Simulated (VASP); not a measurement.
# Which axis? Three views of CeNiC₂

CeNiC₂, orthorhombic, space group Amm2 (No. 38), a = 3.757 Å, b = 4.472 Å and c = 5.858 Å. This is the relaxed structure, by LDA in VASP.

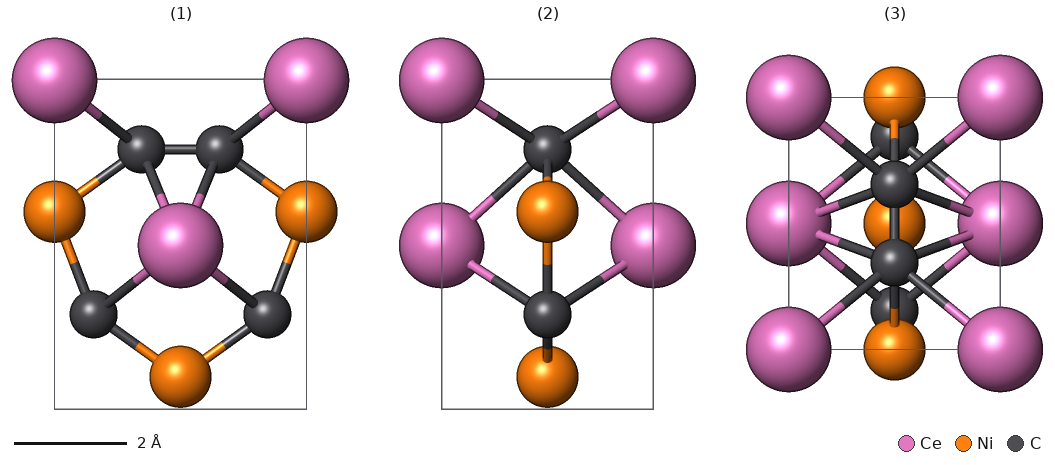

**Panel (1) looks down which axis?** Down a: its outline is spanned by b and c (4.47 by 5.86 Å), which the scale bar confirms.

**Panel (2) looks down which axis?** Down b: its outline is spanned by a and c (3.76 by 5.86 Å), which the scale bar confirms.

**Panel (3) looks down which axis?** Down c: its outline is spanned by a and b (3.76 by 4.47 Å), which the scale bar confirms.

Atoms that lie behind one another merge in such a view: the 13 balls drawn show at 10 places down a, 8 places down b and 13 places down c.

The run (VASP, cell relaxation, LDA, spin-polarised, CeNiC2, 4 atoms, k-mesh 10×10×10, cutoff 520 eV) took 11 min on 8 MPI ranks of Intel Xeon 6975P-C (Granite Rapids), shared host.
